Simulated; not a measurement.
# Cl: single points about a listed cell

Aim: see how energy, forces, stress and gap of Cl answer to further strains and shifts, distortions that keep the symmetry, other functionals. Nothing is relaxed unless a step says so.

Computed with an electronic-structure code (DFT PBE, scalar-relativistic, plane waves, PAW, unless a step's input says otherwise).

1 further run of the same task is left out (set aside as unsound or not needed).

### 1 The structure to begin with

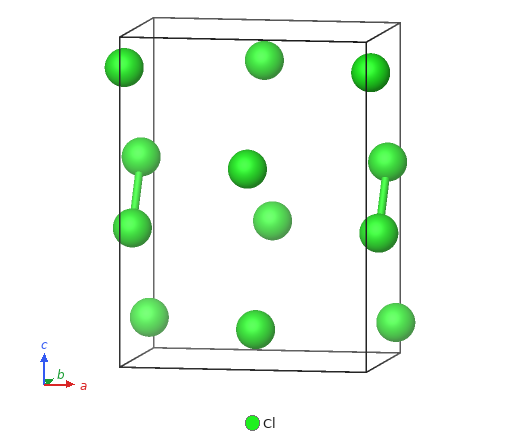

Start, viewed slightly off an axis; chlorine green. The cell drawn here is the conventional one.

As a file:

```cif
data_structure
_symmetry_space_group_name_H-M 'Cmce'
_symmetry_Int_Tables_number 64
_cell_length_a 6.2400
_cell_length_b 4.4800
_cell_length_c 8.2600
_cell_angle_alpha 90.000
_cell_angle_beta 90.000
_cell_angle_gamma 90.000
_cell_volume 230.91
loop_
_atom_site_label
_atom_site_type_symbol
_atom_site_symmetry_multiplicity
_atom_site_Wyckoff_symbol
_atom_site_fract_x
_atom_site_fract_y
_atom_site_fract_z
_atom_site_occupancy
Cl1 Cl 8 f 0.50000 0.37000 0.10000 1
```

The structure comes from the Crystallography Open Database.

### 2 A change within the space group

The change: strain xx, yy, zz, yz, xz, xy = -1.0, +6.5, -3.9, +0.0, +0.0, +0.0 %; atoms moved by 0.03 Å root mean square, at most 0.03 Å.

The input, input.yaml:

```yaml
crystal:
  lattice:
    - [3.0874896, -2.3864288, 0.0]
    - [3.0874896, 2.3864288, 0.0]
    - [0.0, 0.0, 7.9391816]
  atoms:
    - { symbol: Cl, position: [0.123749907, 0.876250093, 0.1013037829] }
    - { symbol: Cl, position: [0.623749907, 0.376250093, 0.3986962171] }
    - { symbol: Cl, position: [0.876250093, 0.123749907, 0.8986962171] }
    - { symbol: Cl, position: [0.376250093, 0.623749907, 0.6013037829] }
basis:
  ecutwfc: 420
kpoints:
  mp_grid: { grid: [8, 8, 4] }
hamiltonian:
  xc: pbe
scf:
  occupations: { method: gaussian, width: 0.02 }
output:
  forces: true
  stress: true
  eigenvalues: true
```

Command:

```console
> dft run input.yaml --threads 1 --pin off --max-ram 1331MiB --backend cpu --events-out ev --progress --plain --runs-dir out
```

Log, shortened:

```text
Warning: RAYON_NUM_THREADS=1 ignored (pool sized by the plan → 1); use --threads N
[...]
Pseudopotentials: kind: paw
Pseudopotential: Cl, paw, valence charge 7, recommended cutoff 420 eV (normal), Cl.paw
Functional definition: PBE
[...]
Crystal: 4 atoms, lattice volume = 116.993 Å³
Basis set: ecut = 420 eV, 2315 PW (Γ), exchange–correlation on 54×54×108 points (8 copies of the dense FFT grid, shifted against one another)
Bands: 18, of which v1, the nominal top of the filled ones, is band 14 counted from 1 (13 counted from 0)
Symmetry: 8 space group operations
Space group: Cmce (ITA 64), of the structure as read, at distance tolerance 4.9e-5 Å
k-points: 63 of 256
[...]
SCF iter   1: F=—  HF=-4317.888838 eV  |F-HF|=—  |Δ(HF+E_count)|=         —  Δρ=1.50e-3  dr2=1.05e-3  ethr=1.77e-3  ⟨swp⟩=6.8  Hψ=6392  notcnv=0
[...]
SCF iter   6: F=-4317.889445 eV  HF=-4317.889445 eV  |F-HF|=3.39e-9  |Δ(HF+E_count)|=   2.28e-7  Δρ=2.85e-6  dr2=5.02e-9  ethr=3.57e-10  ⟨swp⟩=5.0  Hψ=4914  notcnv=0
[...]
SCF converged after 6 iterations
Free energy (F): -4317.889445 eV
[...]
E sigma→0 (E₀):  -4317.889445 eV
Fermi energy:    1.800057 eV
[...]
--- Forces (eV/Å), atoms counted from 1 ---
  atom   1  Cl     0.00000000    -0.17654552     0.31660254
  atom   2  Cl     0.00000000    -0.17654552    -0.31660254
  atom   3  Cl     0.00000000     0.17654552    -0.31660254
  atom   4  Cl     0.00000000     0.17654552     0.31660254
[...]
--- Stress (GPa, compression-positive) ---
        1.272751       0.000000      -0.000000
        0.000000       0.885057       0.000000
       -0.000000       0.000000       1.871286
  P = ⅓ Tr σ = 1.3430 GPa (13.430 kbar)
--- Band table (eV; the first three rows and the last of 63) ---
  k-point 0: bands = ["-16.3520", "-16.1479", "-12.1704", "-11.6440", "-4.9336", "-4.2038", "-2.3720", "-2.2714", "-1.9310", "-1.8474", "-0.3080", "0.1063", "0.1287", "0.3326", "3.1050", "3.5357", "7.2847", "7.9009"]
[...]
```

Wall time 6.2 s (1 thread of an x86-64 CPU, shared host); peak memory 0.45 GiB.

### 3 Another functional, on a distorted cell: r2SCAN

Against the listed cell: strain xx, yy, zz, yz, xz, xy = -4.0, +3.4, +6.6, +0.0, +0.0, +0.0 %; atoms moved by 0.03 Å root mean square, at most 0.03 Å.

The input, input.yaml:

```yaml
crystal:
  lattice:
    - [2.9953872, -2.3153088, 0.0]
    - [2.9953872, 2.3153088, 0.0]
    - [0.0, 0.0, 8.8092074]
  atoms:
    - { symbol: Cl, position: [0.1296394301, 0.8703605699, 0.1036266924] }
    - { symbol: Cl, position: [0.6296394301, 0.3703605699, 0.3963733076] }
    - { symbol: Cl, position: [0.8703605699, 0.1296394301, 0.8963733076] }
    - { symbol: Cl, position: [0.3703605699, 0.6296394301, 0.6036266924] }
basis:
  ecutwfc: 500
kpoints:
  mp_grid: { grid: [8, 8, 4] }
hamiltonian:
  xc: r2scan
scf:
  occupations: { method: gaussian, width: 0.02 }
output:
  forces: true
  stress: true
  eigenvalues: true
```

Command:

```console
> dft run input.yaml --threads 1 --pin off --max-ram 1331MiB --backend cpu --events-out ev --progress --plain --runs-dir out
```

Log, shortened:

```text
Warning: RAYON_NUM_THREADS=1 ignored (pool sized by the plan → 1); use --threads N
[...]
[... 1 set-up line as earlier in the session ...]
Pseudopotential: Cl, paw, valence charge 7, recommended cutoff 500 eV (meta_gga), Cl.paw
Functional definition: r2SCAN
[...]
Crystal: 4 atoms, lattice volume = 122.188 Å³
Basis set: ecut = 500 eV, 3079 PW (Γ), exchange–correlation on 120×120×288 points (64 copies of the dense FFT grid, shifted against one another)
Bands: 18, of which v1, the nominal top of the filled ones, is band 14 counted from 1 (13 counted from 0)
[... 1 set-up line as earlier in the session ...]
Space group: Cmce (ITA 64), of the structure as read, at distance tolerance 5.0e-5 Å
k-points: 63 of 256
[...]
SCF iter   1: F=—  HF=-4333.945005 eV  |F-HF|=—  |Δ(HF+E_count)|=         —  Δρ=5.31e-3  dr2=2.64e-2  dr2_τ=6.41e-2  ethr=1.77e-3  ⟨swp⟩=6.4  Hψ=6184  notcnv=0
[...]
SCF iter   6: F=-4333.956820 eV  HF=-4333.956820 eV  |F-HF|=2.16e-9  |Δ(HF+E_count)|=   1.40e-7  Δρ=9.93e-7  dr2=1.21e-9  dr2_τ=1.07e-10  ethr=2.65e-10  ⟨swp⟩=2.0  Hψ=4172  notcnv=0
[...]
SCF converged after 6 iterations
Free energy (F): -4333.956820 eV
[...]
E sigma→0 (E₀):  -4333.956820 eV
Fermi energy:    0.317117 eV
[...]
--- Forces (eV/Å), atoms counted from 1 ---
  atom   1  Cl     0.00000000     1.23584619    -1.70231935
  atom   2  Cl    -0.00000000     1.23584619     1.70231935
  atom   3  Cl    -0.00000000    -1.23584619     1.70231935
  atom   4  Cl     0.00000000    -1.23584619    -1.70231935
[...]
--- Stress (GPa, compression-positive) ---
        0.503862       0.000000       0.000000
        0.000000      -4.518256       0.000000
        0.000000       0.000000     -10.070367
  P = ⅓ Tr σ = -4.6949 GPa (-46.949 kbar)
--- Band table (eV; the first three rows and the last of 63) ---
  k-point 0: bands = ["-16.7321", "-16.5339", "-13.8188", "-13.3974", "-5.2558", "-4.5251", "-2.5329", "-2.4327", "-2.0686", "-1.9784", "-1.1789", "-0.9636", "-0.7682", "-0.6078", "1.2420", "1.8928", "7.2535", "7.9266"]
[...]
```

It took 17 s on 1 thread of an x86-64 CPU, shared host; peak memory 0.74 GiB.

### 4 Another functional, on a distorted cell: r2SCAN

What differs from the listed cell: strain xx, yy, zz, yz, xz, xy = +4.4, +4.4, +4.4, +0.0, +0.0, +0.0 %.

The input, input.yaml:

```yaml
crystal:
  lattice:
    - [3.2585904, -2.3395008, 0.0]
    - [3.2585904, 2.3395008, 0.0]
    - [0.0, 0.0, 8.6269092]
  atoms:
    - { symbol: Cl, position: [0.13, 0.87, 0.1] }
    - { symbol: Cl, position: [0.63, 0.37, 0.4] }
    - { symbol: Cl, position: [0.87, 0.13, 0.9] }
    - { symbol: Cl, position: [0.37, 0.63, 0.6] }
basis:
  ecutwfc: 500
kpoints:
  mp_grid: { grid: [8, 8, 4] }
hamiltonian:
  xc: r2scan
scf:
  occupations: { method: gaussian, width: 0.02 }
output:
  forces: true
  stress: true
  eigenvalues: true
```

Command:

```console
> dft run input.yaml --threads 1 --pin off --max-ram 1331MiB --backend cpu --events-out ev --progress --plain --runs-dir out
```

Log, shortened:

```text
Warning: RAYON_NUM_THREADS=1 ignored (pool sized by the plan → 1); use --threads N
[...]
[... 3 set-up lines as earlier in the session ...]
[...]
Crystal: 4 atoms, lattice volume = 131.534 Å³
Basis set: ecut = 500 eV, 3357 PW (Γ), exchange–correlation on 120×120×256 points (64 copies of the dense FFT grid, shifted against one another)
Bands: 18, of which v1, the nominal top of the filled ones, is band 14 counted from 1 (13 counted from 0)
[... 1 set-up line as earlier in the session ...]
Space group: Cmce (ITA 64), of the structure as read, at distance tolerance 5.1e-5 Å
k-points: 63 of 256
[...]
SCF iter   1: F=—  HF=-4334.229628 eV  |F-HF|=—  |Δ(HF+E_count)|=         —  Δρ=4.93e-3  dr2=2.45e-2  dr2_τ=6.79e-2  ethr=1.77e-3  ⟨swp⟩=6.6  Hψ=6303  notcnv=0
[...]
SCF iter   6: F=-4334.241490 eV  HF=-4334.241490 eV  |F-HF|=6.55e-9  |Δ(HF+E_count)|=   1.81e-7  Δρ=1.98e-6  dr2=4.58e-9  dr2_τ=8.55e-10  ethr=3.57e-10  ⟨swp⟩=5.1  Hψ=4868  notcnv=0
[...]
SCF converged after 6 iterations
Free energy (F): -4334.241490 eV
[...]
E sigma→0 (E₀):  -4334.241490 eV
Fermi energy:    0.074317 eV
[...]
--- Forces (eV/Å), atoms counted from 1 ---
  atom   1  Cl     0.00000000     0.93177428    -1.18183296
  atom   2  Cl     0.00000000     0.93177428     1.18183296
  atom   3  Cl     0.00000000    -0.93177428     1.18183296
  atom   4  Cl     0.00000000    -0.93177428    -1.18183296
[...]
--- Stress (GPa, compression-positive) ---
       -0.241797       0.000000       0.000000
        0.000000      -3.481350       0.000000
        0.000000       0.000000      -6.416297
  P = ⅓ Tr σ = -3.3798 GPa (-33.798 kbar)
--- Band table (eV; the first three rows and the last of 63) ---
  k-point 0: bands = ["-17.5340", "-17.3737", "-14.1066", "-13.7373", "-5.9080", "-5.3097", "-3.3327", "-3.2354", "-2.9530", "-2.9436", "-1.6345", "-1.4123", "-1.2002", "-1.1346", "1.2494", "1.7772", "6.4046", "7.2507"]
[...]
```

Run time: 15 s. Hardware: 1 thread of an x86-64 CPU, shared host; peak memory 0.71 GiB.

### 5 A change within a subgroup

The change: strain xx, yy, zz, yz, xz, xy = -1.3, -5.0, -3.6, +0.0, +0.0, +0.0 %; atoms moved by 0.06 Å root mean square, at most 0.06 Å.

The input, input.yaml:

```yaml
crystal:
  lattice:
    - [3.0795648, -2.1279776, 0.0]
    - [3.0795648, 2.1279776, 0.0]
    - [0.0, 0.0, 7.9633834]
  atoms:
    - { symbol: Cl, position: [0.1346748831, 0.8653251169, 0.0934984365] }
    - { symbol: Cl, position: [0.6370351989, 0.3629648011, 0.4065015635] }
    - { symbol: Cl, position: [0.8629648011, 0.1370351989, 0.9065015635] }
    - { symbol: Cl, position: [0.3653251169, 0.6346748831, 0.5934984365] }
basis:
  ecutwfc: 420
kpoints:
  mp_grid: { grid: [8, 8, 4] }
hamiltonian:
  xc: pbe
scf:
  occupations: { method: gaussian, width: 0.02 }
output:
  forces: true
  stress: true
  eigenvalues: true
```

Command:

```console
> dft run input.yaml --threads 1 --pin off --max-ram 1331MiB --backend cpu --events-out ev --progress --plain --runs-dir out
```

Log, shortened:

```text
Warning: RAYON_NUM_THREADS=1 ignored (pool sized by the plan → 1); use --threads N
[...]
[... 3 set-up lines as earlier in the session ...]
[...]
Crystal: 4 atoms, lattice volume = 104.372 Å³
Basis set: ecut = 420 eV, 2031 PW (Γ), exchange–correlation on 54×54×108 points (8 copies of the dense FFT grid, shifted against one another)
Bands: 18, of which v1, the nominal top of the filled ones, is band 14 counted from 1 (13 counted from 0)
Symmetry: 4 space group operations
Space group: Cmc21 (ITA 36), of the structure as read, at distance tolerance 4.7e-5 Å
k-points: 63 of 256 (time reversal used)
[...]
SCF iter   1: F=—  HF=-4317.432866 eV  |F-HF|=—  |Δ(HF+E_count)|=         —  Δρ=2.32e-3  dr2=3.90e-3  ethr=1.77e-3  ⟨swp⟩=6.5  Hψ=6556  notcnv=0
[...]
SCF iter   6: F=-4317.431895 eV  HF=-4317.431895 eV  |F-HF|=8.90e-9  |Δ(HF+E_count)|=   7.21e-8  Δρ=3.22e-6  dr2=7.46e-9  ethr=3.57e-10  ⟨swp⟩=4.9  Hψ=4829  notcnv=0
[...]
SCF converged after 6 iterations
Free energy (F): -4317.431895 eV
[...]
E sigma→0 (E₀):  -4317.431895 eV
Fermi energy:    3.267545 eV
[...]
--- Forces (eV/Å), atoms counted from 1 ---
  atom   1  Cl     0.00000000    -1.74697402     2.53742112
  atom   2  Cl     0.00000000    -1.74452583    -2.53742218
  atom   3  Cl     0.00000000     1.74452583    -2.53742218
  atom   4  Cl     0.00000000     1.74697402     2.53742112
[...]
--- Stress (GPa, compression-positive) ---
        2.005075       0.000000       0.000000
        0.000000       8.641846       0.000000
        0.000000       0.000000      12.470435
  P = ⅓ Tr σ = 7.7058 GPa (77.058 kbar)
--- Band table (eV; the first three rows and the last of 63) ---
  k-point 0: bands = ["-16.3216", "-16.1359", "-10.9976", "-10.3400", "-4.4288", "-3.4747", "-1.7626", "-1.5172", "-1.2146", "-1.1938", "0.7867", "0.9251", "1.4537", "1.5212", "4.8937", "5.4954", "8.5115", "8.9404"]
[...]
```

Run time: 8.2 s. Hardware: 1 thread of an x86-64 CPU, shared host; peak memory 0.42 GiB.

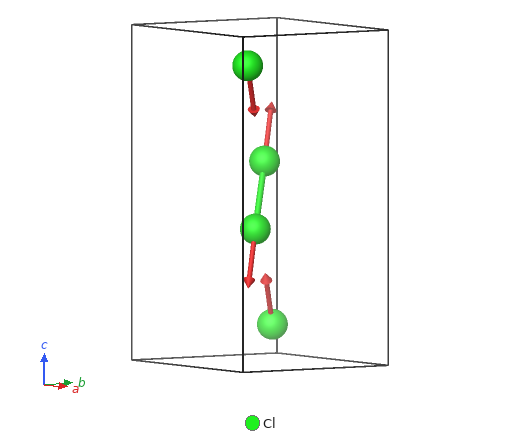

The distorted cell with the forces as red arrows; the longest stands for 3.08 eV/Å.

(Continued in part 2 of 2.)
